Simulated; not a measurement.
# Single-point calculation of CHF3

System: CHF3 (molecule in a box, 5 atoms in the cell).
Method: DFT PBE+D3(BJ), scalar-relativistic, plane waves, PAW, no spin polarisation.

The structure derives from an entry of the Crystallography Open Database. It belongs to a series of runs on one base structure; here: the molecular layer at its places in the relaxed adsorbed structure. Figures and captions count atoms from 1; the log counts them from 0 in places.

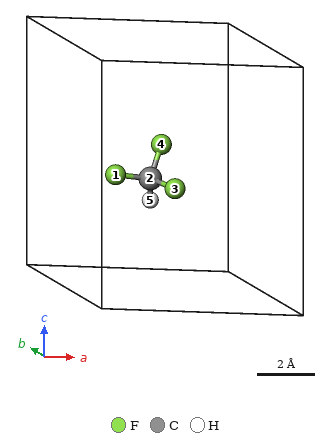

**Figure 1.** The input geometry (ball-and-stick view of the cell of the calculation, with the vacuum cut short, seen slightly off an axis; atoms are numbered from 1 in the order of the input). An atom can appear more than once, as a periodic image. Near neighbours in the periodic cell (some may lie outside the picture): F has 1 C at 1.35 to 1.37 Å; C has 3 F at 1.35 to 1.37 Å and 1 H at 1.10 Å; H has 1 C at 1.10 Å.

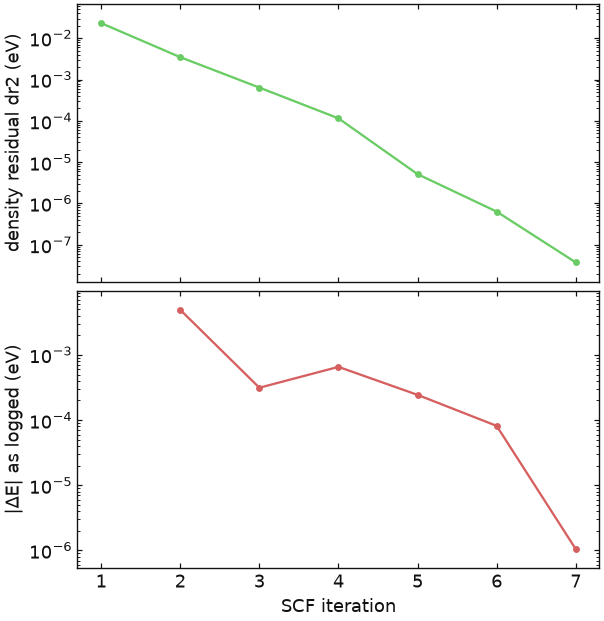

**Figure 2.** Convergence of the self-consistent field: density residual dr2 and size of the energy change against the SCF iteration. The residual falls at every step.

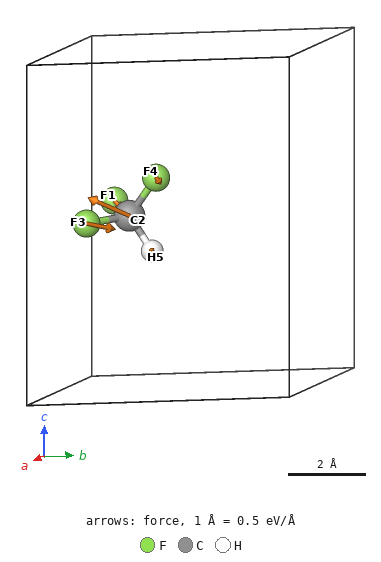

**Figure 3.** Forces on the atoms as orange arrows (ball-and-stick view of the cell of the calculation, with the vacuum cut short, seen slightly off an axis; atoms are numbered from 1 in the order of the input). The largest act on C2 (0.69 eV/Å); F3 (0.46 eV/Å). The geometry is not a stationary point of this energy.

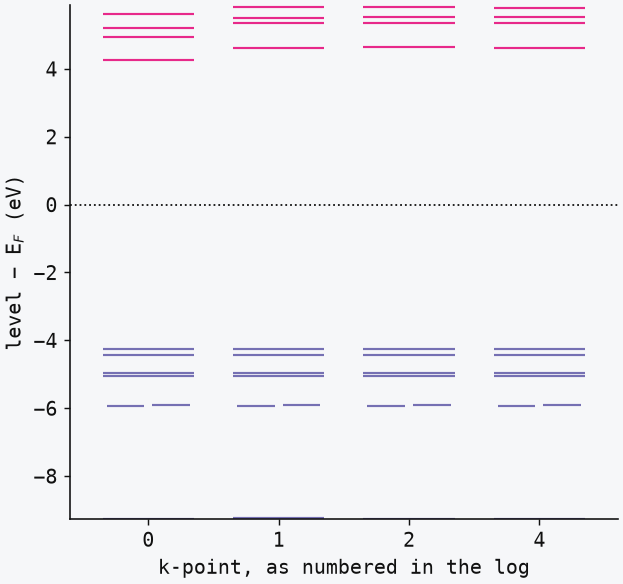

**Figure 4.** Kohn–Sham levels near the Fermi level (dotted) at the few k-points that the log prints; levels within 0.02 eV of each other stand side by side. Among these points the highest filled and lowest empty levels are 8.53 eV apart, which is the gap on the mesh.

The input and output of the run follow.

### Input
```yaml
crystal:
  lattice:
    - [7.1741418864, 0.0, 0.0]
    - [-3.5870709432, 6.212989124, 0.0]
    - [0.0, 0.0, 29.4370632194]
  atoms:
    - { symbol: F, position: [0.1118101566, 0.1138824809, 0.6735825818] }
    - { symbol: C, position: [0.3248277823, 0.2242064449, 0.6647954328] }
    - { symbol: F, position: [0.3932244769, 0.0777466535, 0.6607793196] }
    - { symbol: F, position: [0.4267334035, 0.3508966876, 0.7006780179] }
    - { symbol: H, position: [0.3600118737, 0.3195717718, 0.6334617081] }
basis:
  ecutwfc: 420
kpoints:
  mp_grid: { grid: [3, 3, 1] }
hamiltonian:
  xc: pbe
  dispersion: d3bj
scf:
  occupations: { method: gaussian, width: 0.05 }
output:
  forces: true
  eigenvalues: true
  write_density: true
  volumetric_format: npy
efield:
  axis: 3
  dipole_correction: true
  ramp_width: 0.04
```

Command:
```bash
dft run input.yaml --threads 8 --pin off --max-ram 20480MiB --backend cpu --events-out ev --progress --plain --runs-dir out
```

### Log
```
Engine: dft, x86_64-unknown-linux-gnu
Pseudopotentials: kind: paw
Pseudopotential: F, paw, valence charge 7, recommended cutoff 420 eV (normal), F.paw
Pseudopotential: C, paw, valence charge 4, recommended cutoff 420 eV (normal), C.paw
Pseudopotential: H, paw, valence charge 1, recommended cutoff 420 eV (normal), H.paw
Functional definition: PBE
  parameter kappa = 0.804
  parameter beta = 0.06672455060314922
  exchange = pbe_x(kappa = kappa, mu = beta*pi^2/3)
  correlation = pbe_c(beta = beta)
Crystal: 5 atoms, lattice volume = 1312.094 Å³
Basis set: ecut = 420 eV, 25581 PW (Γ), exchange–correlation on 96×96×400 points (8 copies of the dense FFT grid, shifted against one another)
Bands: 18, of which v1, the nominal top of the filled ones, is band 13 counted from 1 (12 counted from 0)
Symmetry: 1 space group operations
Space group: P1 (ITA 1), of the structure as read, at distance tolerance 1.1e-4 Å
k-points: 5 of 9 (time reversal used)
Non-local potential: F, projectors of the file, l = 0: 2, l = 1: 2, l = 2: 1
Non-local potential: C, projectors of the file, l = 0: 2, l = 1: 2, l = 2: 1
Non-local potential: H, projectors of the file, l = 0: 2, l = 1: 1
PAW form: soft (Blöchl's): semilocal exchange-correlation on the pseudo side does not see the compensation charge
PAW one-centre angular grid: F, 110 points (default); XC on 64 Gauss nodes
PAW one-centre angular grid: C, 110 points (default); XC on 64 Gauss nodes
PAW one-centre angular grid: H, 110 points (default); XC on 64 Gauss nodes
Initial density: superposition of atomic densities (neutral atoms: chi_scale 0, normalization atom), corrected by the library's trained network
Initial wavefunctions: pseudopotential atomic-orbital guess
Functional: x = pbe(κ = 0.804, μ = 0.2195149727645171), c = pbe(β = 0.06672455060314922)
SCF iter   1: F=—  HF=-2690.823690 eV  |F-HF|=—  |Δ(HF+E_count)|=         —  Δρ=1.25e-3  dr2=2.32e-2  ethr=1.77e-3  p=-0.168 e·Å  D=-2.32e-2 V/Å  ΔV_dip=0.68 eV  dr2_dipole=6.48e-4  V_vac-E_F(+/−)=5.81/5.13 eV  ⟨swp⟩=7.8  Hψ=621  notcnv=0
efield: sawtooth ramp at fractional position 0.1471 (placed from the atoms, in the widest stretch of the axis that holds none; the zero of the levels goes with the place), width 0.0400; the density the first Hamiltonian is built on has a dipole p = -0.168 e·Å; the dipole correction subtracts the counter field D = -2.32e-2 V/Å, which shifts the + side's vacuum level by +0.68 eV against the − side's; the planar-averaged density in the ramp window peaks in size at 1.0e-7 e/Å³
preconditioner: auto → Resta (q_TF=auto, 1.419 Å⁻¹)  ε∞=1.1  [insulator: Δε(μ)=8.604 eV  Ē_g=12.743 eV  σ=0.050 eV  W_gap=1.00  n_scr=66 (ndim 8)  ℏωp=4.6 eV  f_vac=0.914  D(μ)=0.00/eV (n_scr^D=0)  ε∞_Penn≈1.1  vacuum switching on, ρ_ref=1.2e-2 e/Å³]
SCF iter   2: F=—  HF=-2690.818773 eV  |F-HF|=—  |Δ(HF+E_count)|=   4.92e-3  Δρ=7.01e-4  dr2=3.48e-3  ethr=8.92e-5  p=-0.215 e·Å  D=-2.97e-2 V/Å  ΔV_dip=0.87 eV  dr2_dipole=7.25e-5  V_vac-E_F(+/−)=5.81/4.93 eV  ⟨swp⟩=2.4  Hψ=202  notcnv=0  defer=5
SCF iter   3: F=—  HF=-2690.819087 eV  |F-HF|=—  |Δ(HF+E_count)|=   3.14e-4  Δρ=2.28e-4  dr2=6.39e-4  ethr=1.34e-5  p=-0.230 e·Å  D=-3.17e-2 V/Å  ΔV_dip=0.93 eV  dr2_dipole=1.91e-5  V_vac-E_F(+/−)=5.82/4.89 eV  ⟨swp⟩=2.0  Hψ=153  notcnv=0  defer=5
SCF iter   4: F=—  HF=-2690.819743 eV  |F-HF|=—  |Δ(HF+E_count)|=   6.56e-4  Δρ=8.03e-5  dr2=1.15e-4  ethr=2.46e-6  p=-0.238 e·Å  D=-3.29e-2 V/Å  ΔV_dip=0.97 eV  dr2_dipole=3.58e-6  V_vac-E_F(+/−)=5.81/4.85 eV  ⟨swp⟩=2.0  Hψ=155  notcnv=0  defer=5
SCF iter   5: F=—  HF=-2690.819987 eV  |F-HF|=—  |Δ(HF+E_count)|=   2.44e-4  Δρ=1.92e-5  dr2=5.12e-6  ethr=4.41e-7  p=-0.243 e·Å  D=-3.36e-2 V/Å  ΔV_dip=0.99 eV  dr2_dipole=1.28e-7  V_vac-E_F(+/−)=5.80/4.81 eV  ⟨swp⟩=2.0  Hψ=155  notcnv=0  defer=5
SCF iter   6: F=—  HF=-2690.820069 eV  |F-HF|=—  |Δ(HF+E_count)|=   8.16e-5  Δρ=8.70e-6  dr2=6.35e-7  ethr=1.97e-8  p=-0.244 e·Å  D=-3.37e-2 V/Å  ΔV_dip=0.99 eV  dr2_dipole=4.75e-9  V_vac-E_F(+/−)=5.80/4.80 eV  ⟨swp⟩=2.0  Hψ=159  notcnv=0  defer=5
SCF iter   7: F=-2690.820070 eV  HF=-2690.820070 eV  |F-HF|=1.51e-8  |Δ(HF+E_count)|=   1.05e-6  Δρ=2.26e-6  dr2=3.74e-8  ethr=3.85e-10  p=-0.245 e·Å  D=-3.37e-2 V/Å  ΔV_dip=0.99 eV  dr2_dipole=4.91e-17  V_vac-E_F(+/−)=5.80/4.80 eV  ⟨swp⟩=17.2  Hψ=619  notcnv=0
SCF 1 converged in 7 iterations: F = -2690.820070 eV  dr2 = 3.74e-8
  greatest PAW one-centre occupation: 0.933 electrons in one spin orbital (limit 2), on the F atom at site 3 (counted from 0), in its partial waves of l = 0
SCF converged after 7 iterations
Free energy (F): -2690.820070 eV
Harris-Foulkes:  -2690.820070 eV  (|F-HF|=1.51e-8)
Internal energy: -2690.820070 eV  (E = F + TS)
E sigma→0 (E₀):  -2690.820070 eV
Fermi energy:    -5.006785 eV
Dipole field:    D = -0.033739 V/Å  (p = -0.244647 e·Å, saw-weighted, corrected)
Work function:   Φ+ = 5.7959 eV   Φ− = 4.8027 eV
Levels:          The Fermi level and band energies are counted from a zero that moves with the ramp; work functions are not
--- Per-component energies (eV) ---
  E_band       = -430.132698
  E_kinetic    = 718.305828
  E_local      = -9755.255006  (includes V_loc(G=0)·N_el)
  E_nonlocal   = 247.508952
  E_hartree    = 4468.619674
  E_xc         = -292.974930
  E_vxc        = -373.457229  (∫ρ·V_xc dr)
  E_paw        = -700.622690  (= ΣΔE_a)
  E_vpaw       = -204.682771  (= ΣTr[D̂ρ^β])
  E_aug_tail   = 0.004754  (compensation charges beyond the density's cutoff)
  E_efield     = 0.004127  (sawtooth field / dipole correction)
  E_vefield    = 0.201039  (∫n·V_field dr)
  E_ewald      = 2623.636446
  E_disp       = -0.047225  (pairwise vdW)
  E_smearing   = -0.000000  (= −TS)
  E_closure    = -0.000000  (closes the sum)
  Σ components = -2690.820070   (vs F -2690.820070, Δ=0.00e0)
--- Forces (eV/Å), atoms counted from 1 ---
  atom   1  F     -0.02520150     0.10763837    -0.11210880
  atom   2  C      0.41966281    -0.46546724     0.27693260
  atom   3  F     -0.30282689     0.32413546    -0.10311546
  atom   4  F     -0.05768495     0.06094959    -0.09705701
  atom   5  H     -0.03401069    -0.02720370     0.03542885
  max |Σ_I F_I| component: 8.02e-5 eV/Å
--- Band table (eV; the first three rows and the last of 5) ---
  k-point 0: bands = ["-32.7348", "-30.6086", "-30.4106", "-17.6019", "-14.5550", "-14.3216", "-14.2583", "-10.9339", "-10.9162", "-10.0459", "-9.9700", "-9.4327", "-9.2734", "-0.7412", "-0.0619", "0.2059", "0.6084", "0.9183"]
  k-point 1: bands = ["-32.7348", "-30.6086", "-30.4106", "-17.6018", "-14.5543", "-14.3220", "-14.2576", "-10.9336", "-10.9170", "-10.0470", "-9.9704", "-9.4332", "-9.2734", "-0.3882", "0.3412", "0.5023", "0.8168", "1.0416"]
  k-point 2: bands = ["-32.7347", "-30.6086", "-30.4106", "-17.6013", "-14.5539", "-14.3217", "-14.2585", "-10.9326", "-10.9175", "-10.0491", "-9.9718", "-9.4341", "-9.2733", "-0.3712", "0.3516", "0.5096", "0.8211", "1.0443"]
  k-point 4: bands = ["-32.7348", "-30.6086", "-30.4106", "-17.6015", "-14.5542", "-14.3211", "-14.2584", "-10.9335", "-10.9176", "-10.0478", "-9.9718", "-9.4339", "-9.2728", "-0.3829", "0.3444", "0.5093", "0.8021", "1.0254"]
```

### Summary

- outcome: converged
- electrons treated: 26
- free energy: −2690.8201 eV
- Fermi energy: −5.007 eV
- gap on the k-point mesh: 8.53 eV
- largest force (length of the vector): 0.685 eV/Å
- hardware: 8 threads of Intel Xeon (Sapphire Rapids), 32 GiB of memory available, shared host
- wall time: 1.7 s (CPU time 12 s)
- peak memory: 1.3 GiB
